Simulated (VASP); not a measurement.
# Zone-centre vibrations of CuI

CuI in the cubic space group F4̄3m, a = 5.861 Å. Zone-centre modes computed with LDA in VASP, at the computed lattice constants. Each line is drawn with a width of 4 cm⁻¹, chosen for the plot; the lines are those of transverse modes, and the longitudinal ones of polar modes lie higher.

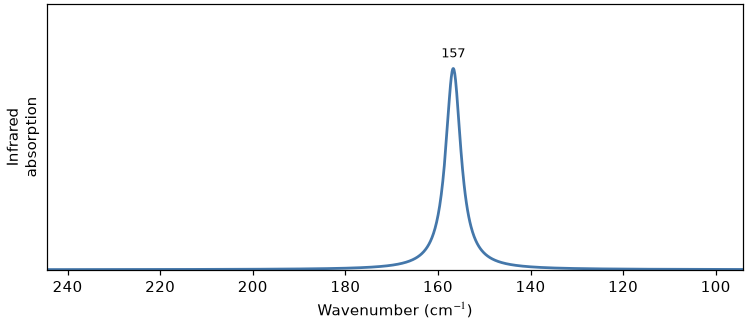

With two atoms in the primitive cell there are 3 optical modes. The two transverse ones lie at 156.7 cm⁻¹; the longitudinal one is lifted by its electric field.

Measured cost: 2 min on 4 MPI ranks of Intel Xeon 6975P-C (Granite Rapids), shared host (VASP, DFPT phonons and dielectric response, LDA, CuI, 2 atoms, k-mesh 10×10×10, cutoff 450 eV).
